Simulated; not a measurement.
# CaAl4O: what a guessed cell relaxes into, part 2 of 3

Where does this trial cell of CaAl4O go when cell and atoms are let free?

DFT PBE, scalar-relativistic, plane waves, PAW. The steps go on from the part before.

## Step 4: Coarse relaxation

Input file input.yaml:

```yaml
crystal:
  lattice:
    - [0.0, 3.55517597, 3.55517597]
    - [3.55517597, 0.0, 3.55517597]
    - [3.55517597, 3.55517597, 0.0]
  atoms:
    - { symbol: Ca, position: [0.0, 0.0, 0.0] }
    - { symbol: Al, position: [0.12753469, 0.6241551, 0.6241551] }
    - { symbol: Al, position: [0.6241551, 0.6241551, 0.12753469] }
    - { symbol: Al, position: [0.6241551, 0.6241551, 0.6241551] }
    - { symbol: Al, position: [0.6241551, 0.12753469, 0.6241551] }
    - { symbol: O, position: [0.25, 0.25, 0.25] }
basis:
  ecutwfc: 420
kpoints:
  mp_grid: { grid: [4, 4, 4] }
hamiltonian:
  xc: pbe
scf:
  occupations: { method: gaussian, width: 0.1 }
  lower_state_search: "off"
output:
  forces: true
  stress: true
  eigenvalues: true
relax:
  adjacent_minimum: "off"
  f_tol: 0.04
  max_steps: 70
  cell: { stress_tol: 0.4 }
```

Run with:

```sh
dft run input.yaml --threads 1 --pin off --max-ram 2560MiB --backend cpu --events-out ev --progress --plain --runs-dir out
```

Log:

```text
Warning: RAYON_NUM_THREADS=1 ignored (pool sized by the plan → 1); use --threads N
Engine: dft, x86_64-unknown-linux-gnu
Pseudopotentials: kind: paw
Pseudopotential: Ca, paw, valence charge 10, recommended cutoff 420 eV (normal), Ca.paw
Pseudopotential: Al, paw, valence charge 3, recommended cutoff 420 eV (normal), Al.paw
Pseudopotential: O, paw, valence charge 6, recommended cutoff 420 eV (normal), O.paw
Functional definition: PBE
  parameter kappa = 0.804
  parameter beta = 0.06672455060314922
  exchange = pbe_x(kappa = kappa, mu = beta*pi^2/3)
  correlation = pbe_c(beta = beta)
Crystal: 6 atoms, lattice volume = 89.870 Å³
Basis set: ecut = 420 eV, 1807 PW (Γ), exchange–correlation on 72×72×72 points (8 copies of the dense FFT grid, shifted against one another)
Bands: 20, of which v1, the nominal top of the filled ones, is band 14 counted from 1 (13 counted from 0)
Symmetry: 24 space group operations
Space group: F-43m (ITA 216), of the structure as read, at distance tolerance 4.5e-5 Å
k-points: 8 of 64 (time reversal used)
Non-local potential: Ca, projectors of the file, l = 0: 3, l = 1: 2, l = 2: 2
Non-local potential: Al, projectors of the file, l = 0: 2, l = 1: 2, l = 2: 1
Non-local potential: O, projectors of the file, l = 0: 2, l = 1: 2, l = 2: 1
PAW form: soft (Blöchl's): semilocal exchange-correlation on the pseudo side does not see the compensation charge
PAW one-centre angular grid: Ca, 110 points (default); XC on 64 Gauss nodes
PAW one-centre angular grid: Al, 110 points (default); XC on 64 Gauss nodes
PAW one-centre angular grid: O, 110 points (default); XC on 64 Gauss nodes
Initial density: superposition of atomic densities (neutral atoms: chi_scale 0, normalization atom), corrected by the library's trained network
Initial wavefunctions: pseudopotential atomic-orbital guess
Functional: x = pbe(κ = 0.804, μ = 0.2195149727645171), c = pbe(β = 0.06672455060314922)
SCF iter   1: F=—  HF=-4529.608053 eV  |F-HF|=—  |Δ(HF+E_count)|=         —  Δρ=6.57e-3  dr2=6.46e-2  ethr=1.77e-3  ⟨swp⟩=8.0  Hψ=975  notcnv=0
preconditioner: auto → Kerker (q_TF=auto, 2.246 Å⁻¹)  [metal: Δε(μ)=0.041 eV  Ē_g=7.376 eV  σ=0.100 eV  W_gap=0.23  n_scr=14 (ndim 8)  ℏωp=17.5 eV  f_vac=0.000  D(μ)=6.93/eV (n_scr^D=64)]
SCF iter   2: F=—  HF=-4529.601613 eV  |F-HF|=—  |Δ(HF+E_count)|=   6.44e-3  Δρ=3.10e-3  dr2=1.65e-2  ethr=2.31e-4  ⟨swp⟩=1.0  Hψ=224  notcnv=0  defer=1
SCF iter   3: F=—  HF=-4529.598419 eV  |F-HF|=—  |Δ(HF+E_count)|=   3.19e-3  Δρ=6.72e-4  dr2=7.66e-4  ethr=5.89e-5  ⟨swp⟩=2.4  Hψ=202  notcnv=0  defer=1
SCF iter   4: F=—  HF=-4529.598360 eV  |F-HF|=—  |Δ(HF+E_count)|=   5.91e-5  Δρ=1.98e-4  dr2=8.88e-5  ethr=2.73e-6  ⟨swp⟩=1.4  Hψ=165  notcnv=0  defer=1
SCF iter   5: F=—  HF=-4529.598294 eV  |F-HF|=—  |Δ(HF+E_count)|=   6.54e-5  Δρ=3.11e-5  dr2=1.33e-6  ethr=3.17e-7  ⟨swp⟩=2.1  Hψ=198  notcnv=0  defer=1
SCF iter   6: F=—  HF=-4529.598294 eV  |F-HF|=—  |Δ(HF+E_count)|=   2.73e-7  Δρ=1.28e-5  dr2=1.58e-7  ethr=3.57e-10  ⟨swp⟩=8.4  Hψ=780  notcnv=0
SCF iter   7: F=-4529.598294 eV  HF=-4529.598294 eV  |F-HF|=1.03e-9  |Δ(HF+E_count)|=   1.33e-8  Δρ=2.39e-6  dr2=5.82e-9  ethr=3.57e-10  ⟨swp⟩=4.1  Hψ=503  notcnv=0
SCF 1 converged in 7 iterations: F = -4529.598294 eV  dr2 = 5.82e-9
relax step   1: F+E_penalty+E_count = -4529.59829408 eV  Δ(F+E_penalty+E_count) = +0.000e0 eV  max|allowed force component| = 3.964e-1 eV/Å  Δτ_max = 0.0000 Å  P = +24.140 GPa  Ω = 89.870 Å³  (7 SCF iters, dr2 threshold 1.00e-7 eV, accepted)
Crystal: 6 atoms, lattice volume = 103.664 Å³
Basis set: ecut = 420 eV, 2085 PW (Γ), exchange–correlation on 72×72×72 points (8 copies of the dense FFT grid, shifted against one another)
Initial density: handed on by an earlier stage of this run
Initial wavefunctions: those handed on with the density
SCF iter   1: F=—  HF=-4531.244902 eV  |F-HF|=—  |Δ(HF+E_count)|=         —  Δρ=3.77e-2  dr2=2.61e0  ethr=3.10e-3  ⟨swp⟩=7.2  Hψ=806  notcnv=0
preconditioner: auto → Kerker (q_TF=auto, 2.194 Å⁻¹)  [metal: Δε(μ)=0.040 eV  Ē_g=5.758 eV  σ=0.100 eV  W_gap=0.22  n_scr=14 (ndim 8)  ℏωp=15.5 eV  f_vac=0.000  D(μ)=6.27/eV (n_scr^D=58)]
SCF iter   2: F=—  HF=-4530.955368 eV  |F-HF|=—  |Δ(HF+E_count)|=   2.90e-1  Δρ=1.39e-2  dr2=5.26e-1  ethr=3.10e-3  ⟨swp⟩=2.0  Hψ=245  notcnv=0  defer=4
preconditioner: auto → none  [insulator: Δε(μ)=0.174 eV  Ē_g=5.629 eV  σ=0.100 eV  W_gap=0.53  n_scr=14 (ndim 8)  ℏωp=15.5 eV  f_vac=0.000  D(μ)=6.59/eV (n_scr^D=64)  ε∞_Penn≈8.6]
SCF iter   3: F=—  HF=-4530.871138 eV  |F-HF|=—  |Δ(HF+E_count)|=   8.42e-2  Δρ=4.74e-3  dr2=4.09e-2  ethr=1.88e-3  ⟨swp⟩=2.2  Hψ=215  notcnv=0  defer=5
SCF iter   4: F=—  HF=-4530.867527 eV  |F-HF|=—  |Δ(HF+E_count)|=   3.61e-3  Δρ=4.78e-4  dr2=3.88e-4  ethr=1.46e-4  ⟨swp⟩=1.0  Hψ=224  notcnv=0  defer=8
SCF iter   5: F=—  HF=-4530.867411 eV  |F-HF|=—  |Δ(HF+E_count)|=   1.16e-4  Δρ=2.10e-4  dr2=6.57e-5  ethr=1.39e-6  ⟨swp⟩=2.0  Hψ=261  notcnv=0  defer=8
SCF iter   6: F=—  HF=-4530.867417 eV  |F-HF|=—  |Δ(HF+E_count)|=   5.99e-6  Δρ=1.04e-4  dr2=1.69e-5  ethr=2.34e-7  ⟨swp⟩=2.5  Hψ=198  notcnv=0  defer=8
SCF iter   7: F=—  HF=-4530.867417 eV  |F-HF|=—  |Δ(HF+E_count)|=   5.91e-7  Δρ=2.88e-5  dr2=1.33e-6  ethr=6.05e-8  ⟨swp⟩=1.0  Hψ=152  notcnv=0  defer=8
SCF iter   8: F=-4530.867417 eV  HF=-4530.867417 eV  |F-HF|=7.28e-8  |Δ(HF+E_count)|=   1.37e-7  Δρ=7.81e-6  dr2=9.18e-8  ethr=2.14e-9  ⟨swp⟩=8.9  Hψ=680  notcnv=0
SCF 2 converged in 8 iterations: F = -4530.867417 eV  dr2 = 9.18e-8
relax step   2: F+E_penalty+E_count = -4530.86741661 eV  Δ(F+E_penalty+E_count) = -1.269e0 eV  max|allowed force component| = 1.359e-1 eV/Å  Δτ_max = 0.0097 Å  P = +7.036 GPa  Ω = 103.664 Å³  energy of the carried Pulay correction = -1.512e-2 eV  (8 SCF iters, dr2 threshold 6.00e-7 eV, accepted)
Crystal: 6 atoms, lattice volume = 110.638 Å³
Basis set: ecut = 420 eV, 2109 PW (Γ), exchange–correlation on 72×72×72 points (8 copies of the dense FFT grid, shifted against one another)
iter 1 solved again at ethr=2.29e-3 eV; its pass at ethr=3.10e-3 eV (dr2=6.42e-1 eV) is discarded
SCF iter   1: F=—  HF=-4531.121162 eV  |F-HF|=—  |Δ(HF+E_count)|=         —  Δρ=1.81e-2  dr2=6.43e-1  ethr=2.29e-3  ⟨swp⟩=1.0  Hψ=1016  notcnv=0
preconditioner: auto → Kerker (q_TF=auto, 2.170 Å⁻¹)  [metal: Δε(μ)=0.013 eV  Ē_g=5.405 eV  σ=0.100 eV  W_gap=0.07  n_scr=14 (ndim 8)  ℏωp=15.0 eV  f_vac=0.000  D(μ)=6.38/eV (n_scr^D=58)]
SCF iter   2: F=—  HF=-4531.063067 eV  |F-HF|=—  |Δ(HF+E_count)|=   5.81e-2  Δρ=6.94e-3  dr2=1.28e-1  ethr=2.29e-3  ⟨swp⟩=1.1  Hψ=161  notcnv=0
preconditioner: auto → none  [insulator: Δε(μ)=0.162 eV  Ē_g=5.358 eV  σ=0.100 eV  W_gap=0.52  n_scr=14 (ndim 8)  ℏωp=15.0 eV  f_vac=0.000  D(μ)=6.93/eV (n_scr^D=64)  ε∞_Penn≈8.8]
SCF iter   3: F=—  HF=-4531.046237 eV  |F-HF|=—  |Δ(HF+E_count)|=   1.68e-2  Δρ=1.38e-3  dr2=3.97e-3  ethr=4.56e-4  ⟨swp⟩=1.2  Hψ=183  notcnv=0
SCF iter   4: F=—  HF=-4531.046028 eV  |F-HF|=—  |Δ(HF+E_count)|=   2.08e-4  Δρ=2.34e-4  dr2=7.69e-5  ethr=1.42e-5  ⟨swp⟩=1.2  Hψ=217  notcnv=0
SCF iter   5: F=—  HF=-4531.046021 eV  |F-HF|=—  |Δ(HF+E_count)|=   7.12e-6  Δρ=6.89e-5  dr2=4.69e-6  ethr=2.75e-7  ⟨swp⟩=2.5  Hψ=255  notcnv=0
SCF iter   6: F=-4531.046024 eV  HF=-4531.046024 eV  |F-HF|=1.51e-7  |Δ(HF+E_count)|=   2.64e-6  Δρ=1.85e-5  dr2=5.66e-7  ethr=2.14e-9  ⟨swp⟩=7.2  Hψ=722  notcnv=0
SCF 3 converged in 6 iterations: F = -4531.046024 eV  dr2 = 5.66e-7
relax step   3: F+E_penalty+E_count = -4531.04602357 eV  Δ(F+E_penalty+E_count) = -1.786e-1 eV  max|allowed force component| = 4.656e-2 eV/Å  Δτ_max = 0.0054 Å  P = +1.590 GPa  Ω = 110.638 Å³  energy of the carried Pulay correction = -2.197e-2 eV  (6 SCF iters, dr2 threshold 6.00e-7 eV, accepted)
[... 11 lines left out ...]
relax step   4: F+E_penalty+E_count = -4531.05647637 eV  Δ(F+E_penalty+E_count) = -1.045e-2 eV  max|allowed force component| = 1.442e-2 eV/Å  Δτ_max = 0.0025 Å  P = +0.158 GPa  Ω = 112.860 Å³  energy of the carried Pulay correction = -2.406e-2 eV  (6 SCF iters, dr2 threshold 6.00e-7 eV, accepted)
[... 11 lines left out ...]
relax step   5: F+E_penalty+E_count = -4531.13495304 eV  Δ(F+E_penalty+E_count) = -7.848e-2 eV  max|allowed force component| = 1.580e-2 eV/Å  Δτ_max = 0.0000 Å  P = +1.020 GPa  Ω = 112.860 Å³  stress off target by 1.02e0 GPa  SCF on the basis re-selected at this cell (its energy is not comparable with the rows above)  (6 SCF iters)
[... 11 lines left out ...]
relax step   6: F+E_penalty+E_count = -4531.13928115 eV  Δ(F+E_penalty+E_count) = -4.328e-3 eV  max|allowed force component| = 1.397e-3 eV/Å  Δτ_max = 0.0015 Å  P = +0.137 GPa  Ω = 114.480 Å³  energy of the carried Pulay correction = -1.544e-3 eV  (6 SCF iters, dr2 threshold 6.00e-7 eV, accepted)
iter 1 solved again at ethr=3.41e-6 eV; its pass at ethr=3.10e-3 eV (dr2=9.54e-4 eV) is discarded
SCF iter   1: F=—  HF=-4531.140932 eV  |F-HF|=—  |Δ(HF+E_count)|=         —  Δρ=7.46e-5  dr2=1.19e-6  ethr=3.41e-6  ⟨swp⟩=2.8  Hψ=1330  notcnv=0
eigensolver tolerance schedule: the retry pair's looser diagonalisation over-reported the residual by 803.23 of it (diagonalisation noise at 7.61 of the residual, at the tolerance the schedule requests for it); recorded, not acted on — ethr = c·dr2/N_el stays at c = 1.0e-1
preconditioner: auto → none  [insulator: Δε(μ)=0.179 eV  Ē_g=5.207 eV  σ=0.100 eV  W_gap=0.52  n_scr=14 (ndim 8)  ℏωp=14.7 eV  f_vac=0.000  D(μ)=7.21/eV (n_scr^D=64)  ε∞_Penn≈9.0]
SCF iter   2: F=—  HF=-4531.140916 eV  |F-HF|=—  |Δ(HF+E_count)|=   1.66e-5  Δρ=3.39e-5  dr2=1.44e-7  ethr=4.24e-9  ⟨swp⟩=2.1  Hψ=268  notcnv=0
SCF iter   3: F=—  HF=-4531.140920 eV  |F-HF|=—  |Δ(HF+E_count)|=   4.56e-6  Δρ=4.71e-6  dr2=9.37e-9  ethr=5.16e-10  ⟨swp⟩=2.0  Hψ=246  notcnv=0
iter 4 did not close the SCF: its close was put off for the readings that it lacked (scf_convergence_deferred on its scf_iter line)
SCF iter   4: F=-4531.140920 eV  HF=-4531.140920 eV  |F-HF|=3.49e-9  |Δ(HF+E_count)|=   8.11e-8  Δρ=1.77e-6  dr2=3.54e-9  ethr=3.35e-11  ⟨swp⟩=2.0  Hψ=272  notcnv=0
iter 5 did not close the SCF: its close was put off for the readings that it lacked (scf_convergence_deferred on its scf_iter line)
SCF iter   5: F=-4531.140920 eV  HF=-4531.140920 eV  |F-HF|=5.60e-10  |Δ(HF+E_count)|=   4.96e-9  Δρ=6.85e-7  dr2=4.43e-10  ethr=1.26e-11  ⟨swp⟩=2.2  Hψ=206  notcnv=0
SCF iter   6: F=-4531.140920 eV  HF=-4531.140920 eV  |F-HF|=2.55e-11  |Δ(HF+E_count)|=  7.90e-10  Δρ=1.55e-7  dr2=1.86e-11  ethr=1.58e-12  ⟨swp⟩=1.9  Hψ=513  notcnv=0
SCF 7 converged in 6 iterations: F = -4531.140920 eV  dr2 = 1.86e-11
relax step   7: F+E_penalty+E_count = -4531.14092025 eV  Δ(F+E_penalty+E_count) = -1.639e-3 eV  max|allowed force component| = 1.420e-3 eV/Å  Δτ_max = 0.0000 Å  P = +0.141 GPa  Ω = 114.480 Å³  stress off target by 1.41e-1 GPa  SCF on the basis re-selected at this cell (its energy is not comparable with the rows above)  (6 SCF iters)
basis re-selected at this cell: Δ(F+E_penalty+E_count) = -1.639e-3 eV, ΔP = +0.004 GPa vs the last step (what re-selecting the basis moved, of the pressure what is left beyond the Pulay correction that the steps carried, after the strain that the cell walked since its last selection, with what the two solves' SCF thresholds leave and, on support functions, any second-order correction that the steps lacked; it is no measure of the basis error at this ecutwfc). This SCF's stress stands 1.41e-1 GPa from its target on what of the cell is left free (relax.cell.stress_tol is 4.00e-1 GPa) and its largest allowed force component is 1.42e-3 eV/Å (relax.f_tol is 4.00e-2 eV/Å): within both
SCF converged after 6 iterations
Free energy (F): -4531.140920 eV
Harris-Foulkes:  -4531.140920 eV  (|F-HF|=2.55e-11)
Internal energy: -4531.104863 eV  (E = F + TS)
E sigma→0 (E₀):  -4531.122892 eV
Entropy (-TS):   -0.036057 eV (-6.009 meV/atom)
Fermi energy:    6.131751 eV
--- Per-component energies (eV) ---
  E_band       = -128.702175
  E_kinetic    = 533.395632
  E_local      = -1242.290508  (includes V_loc(G=0)·N_el)
  E_nonlocal   = 155.569579
  E_hartree    = 456.562639
  E_xc         = -365.671522
  E_vxc        = -375.274420  (∫ρ·V_xc dr)
  E_paw        = -2884.441142  (= ΣΔE_a)
  E_vpaw       = -113.229967  (= ΣTr[D̂ρ^β])
  E_aug_tail   = 0.002231  (compensation charges beyond the density's cutoff)
  E_ewald      = -1184.231772
  E_smearing   = -0.036057  (= −TS)
  E_closure    = 0.000000  (closes the sum)
  Σ components = -4531.140920   (vs F -4531.140920, Δ=0.00e0)
--- Forces (eV/Å), atoms counted from 1 ---
  atom   1  Ca     0.00000000     0.00000000     0.00000000
  atom   2  Al    -0.00141997     0.00141997     0.00141997
  atom   3  Al     0.00141997     0.00141997    -0.00141997
  atom   4  Al    -0.00141997    -0.00141997    -0.00141997
  atom   5  Al     0.00141997    -0.00141997     0.00141997
  atom   6  O     -0.00000000    -0.00000000    -0.00000000
  max |Σ_I F_I| component: 8.67e-17 eV/Å
--- Stress (GPa, compression-positive) ---
        0.140925      -0.000000       0.000000
       -0.000000       0.140925       0.000000
       -0.000000      -0.000000       0.140925
  P = ⅓ Tr σ = 0.1409 GPa (1.409 kbar)
--- Band table (eV; the first three rows and the last of 8) ---
  k-point 0: bands = ["-34.5403", "-15.5964", "-15.5964", "-15.5964", "-9.8035", "-2.6636", "2.2970", "3.3321", "3.3321", "3.3321", "4.5009", "4.5009", "4.5009", "5.6309", "5.6309", "5.6309", "5.9575", "5.9575", "8.5579", "11.2291"]
  k-point 1: bands = ["-34.5403", "-15.6004", "-15.5969", "-15.5969", "-9.7916", "-2.3763", "1.0026", "3.1219", "3.1219", "3.1625", "4.1888", "4.1888", "5.0331", "5.7256", "5.7256", "6.7103", "7.1728", "7.1728", "9.6760", "10.1794"]
  k-point 2: bands = ["-34.5402", "-15.6044", "-15.5973", "-15.5973", "-9.7799", "-1.9068", "-0.0851", "2.9465", "2.9465", "3.0710", "3.9584", "3.9584", "5.0991", "6.1362", "6.1362", "8.4468", "8.4468", "8.7752", "8.8720", "9.8116"]
  k-point 7: bands = ["-34.5401", "-15.6017", "-15.6014", "-15.5991", "-9.7731", "-1.0778", "-0.9763", "1.4610", "2.5576", "3.7212", "4.3751", "5.4623", "5.7543", "5.8159", "6.4017", "6.8604", "7.8904", "9.2206", "9.7182", "10.0558"]
--- Relaxed structure (5 steps of the walk, 5 accepted, 2 SCFs on fresh bases) ---
  F+E_penalty+E_count = -4531.14092025 eV   max|allowed force component| = 1.420e-3 eV/Å   (the final SCF, on the basis selected at the relaxed cell)
  cell:  # Å, volume = 114.4797 Å³
    - [5.897893128076644e-33, 3.8538921629872194, 3.8538921629872194]
    - [3.8538921629872194, 1.2865814383061365e-33, 3.8538921629872194]
    - [3.8538921629872194, 3.8538921629872194, 5.859677837829928e-34]
  atoms:
    - { symbol: Ca, position: [2.2850096318682933e-18, 2.3663334768113155e-18, 2.3815816977381412e-18] }
    - { symbol: Al, position: [0.12290298368986419, 0.6256990054367121, 0.6256990054367121] }
    - { symbol: Al, position: [0.6256990054367121, 0.6256990054367121, 0.12290298368986419] }
    - { symbol: Al, position: [0.6256990054367121, 0.6256990054367121, 0.6256990054367121] }
    - { symbol: Al, position: [0.6256990054367121, 0.12290298368986419, 0.6256990054367121] }
    - { symbol: O, position: [0.25, 0.25, 0.25] }
```

Run time: 33 s. Hardware: 1 thread of Intel Xeon at 2.50GHz (Skylake/Cascade Lake), shared host; peak memory 0.36 GiB.

Step by step:

| step | E - E(step 1) (eV/cell) | largest force component (eV/Å) | pressure (GPa) | volume (Å³) |
| --- | --- | --- | --- | --- |
| 1 | 0.0000 | 0.3964 | 24.14 | 89.87 |
| 2 | -1.2691 | 0.1359 | 7.04 | 103.66 |
| 3 | -1.4477 | 0.0466 | 1.59 | 110.64 |
| 4 | -1.4582 | 0.0144 | 0.16 | 112.86 |
| 5 | -1.5367 | 0.0158 | 1.02 | 112.86 |
| 6 | -1.5410 | 0.0014 | 0.14 | 114.48 |
| 7 | -1.5426 | 0.0014 | 0.14 | 114.48 |

Step 1 is the start. Steps 5, 7 each repeat the geometry before them on a plane-wave basis chosen anew, so the energy can jump there without any move.

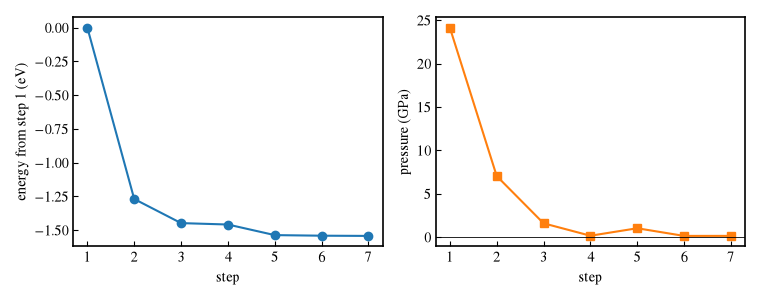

Energy and pressure along the relaxation.

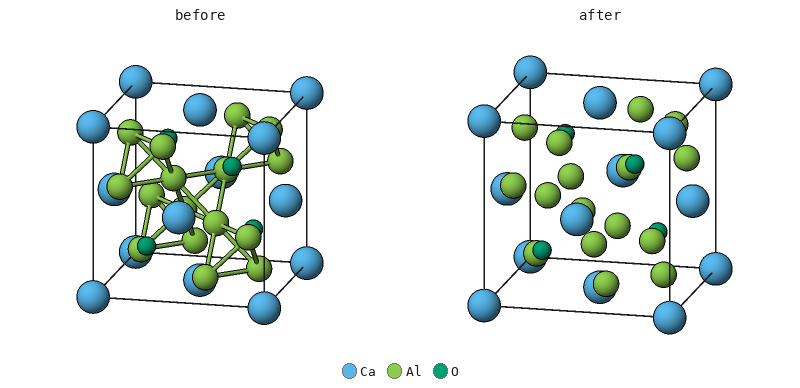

Before and after, at one scale.

Lengths and angles in the start's conventional setting:

|  | before | after | change |
| --- | --- | --- | --- |
| a (Å) | 7.110 | 7.708 | +8.4 % |
| b (Å) | 7.110 | 7.708 | +8.4 % |
| c (Å) | 7.110 | 7.708 | +8.4 % |
| volume (Å³/atom) | 14.98 | 19.08 | +27.4 % |
| shortest distance (Å) | 2.497 | 2.710 | +8.5 % |
| space group (0.01 Å) | F-43m | F-43m | same |

The run keeps the 24 symmetry operations of the start, so it could not have lowered the symmetry.

## Step 5: Spin check on a coarse mesh

Input file input.yaml:

```yaml
crystal:
  lattice:
    - [0.0, 3.853892163, 3.853892163]
    - [3.853892163, 0.0, 3.853892163]
    - [3.853892163, 3.853892163, 0.0]
  atoms:
    - { symbol: Ca, position: [0.0, 0.0, 0.0] }
    - { symbol: Al, position: [0.3743009946, 0.3743009946, 0.8770970163] }
    - { symbol: Al, position: [0.3743009946, 0.3743009946, 0.3743009946] }
    - { symbol: Al, position: [0.3743009946, 0.8770970163, 0.3743009946] }
    - { symbol: Al, position: [0.8770970163, 0.3743009946, 0.3743009946] }
    - { symbol: O, position: [0.75, 0.75, 0.75], spin: 1.0 }
basis:
  ecutwfc: 420
kpoints:
  mp_grid: { grid: [4, 4, 4] }
hamiltonian:
  xc: pbe
scf:
  occupations: { method: gaussian, width: 0.1 }
  lower_state_search: "off"
output:
  forces: true
  stress: true
  eigenvalues: true
  populations: true
magnetization:
  spin_polarized: true
```

Run with:

```sh
dft run input.yaml --threads 1 --pin off --max-ram 2560MiB --backend cpu --events-out ev --progress --plain --runs-dir out
```

Log, cut to the lines that bear on the results:

```text
[...]
SCF converged after 19 iterations
Magnetization: 0.4320 μB (14.2160 up, 13.7840 down)
Absolute magnetization: 0.4500 μB (∫|ρ↑−ρ↓|, with the PAW one-centre terms)
Spin contamination: 0.0071 ħ² per cell (⟨S²⟩ above its minimum at these occupations)
[...]
--- Löwdin populations: 6 sites ---
  site symbol       q [e]    m [muB]
     0     Ca      8.2511     0.0004
     1     Al      3.1156     0.0466
     2     Al      3.1156     0.0466
     3     Al      3.1156     0.0466
     4     Al      3.1156     0.0466
     5      O      6.7403     0.2239
  spilling = 0.019502 (of n_electrons = 28.000000)
```

Wall time 18 s (1 thread of Intel Xeon at 2.50GHz (Skylake/Cascade Lake), shared host); peak memory 0.37 GiB.

By site:

```tsv
atom	moment in the atom's sphere (μB)	Löwdin electrons
Ca1	0.03	8.25
Al2	0.02	3.12
Al3	0.02	3.12
Al4	0.02	3.12
Al5	0.02	3.12
O6	0.21	6.74
```

The Löwdin counts miss 0.55 of the 28 electrons, which the atomic orbitals do not span, so they are no charges.

The same cell is solved with trial moments on O. The largest site moment that stays is 0.21 μB and the cell's total 0.43 μB. The workflow keeps spin only above 0.25 μB on a site, so the next run goes without spin, although a moment survived, so a magnetic state may lie a little lower.

(Continued in part 3 of 3.)
